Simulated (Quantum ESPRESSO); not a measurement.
# How phonons limit the conductivity of Cu

Cu in the cubic space group Fm3̄m, with a = 3.609 Å. Computed with PBE in Quantum ESPRESSO: phonons by linear response on 4 × 4 × 4 wavevectors and couplings interpolated to a 32 × 32 × 32 mesh.

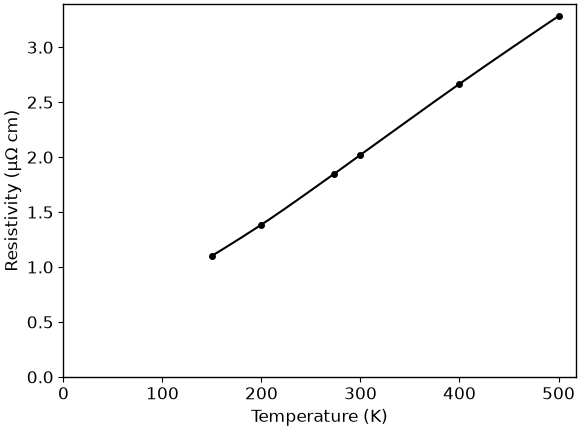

At 300 K scattering by phonons gives 2.02 μΩ cm. The measured resistivity of Cu is 1.73 μΩ cm, so the calculation is 17 % too high. Above room temperature the resistivity rises as T to the power 0.95, almost in proportion to T. Impurities, defects and surfaces, which add to the resistivity of a real sample, are left out.

Measured cost of this study's runs, whether or not they are used above (PBE, Cu, 1 atom, cutoff 1020.4 eV), all on 8 MPI ranks of Arm Neoverse N1, shared host:

| program | run | k-mesh | q-mesh | fine q-mesh | dense mesh | wall time |
| --- | --- | --- | --- | --- | --- | --- |
| Quantum ESPRESSO's pw.x | SCF | 12×12×12 | – | – | – | 6.6 s |
| Quantum ESPRESSO's ph.x | phonons by linear response | 12×12×12 | 4×4×4 | – | – | 27 min |
| Quantum ESPRESSO's epw.x | resistivity from the Boltzmann equation | 8×8×8 | 4×4×4 | 16×16×16 | 32×32×32 | 16 min |

Each time is that of one step. Some steps read the files of earlier runs, which need not all be listed here.

[This study's Quantum ESPRESSO runs used version 7.5.]
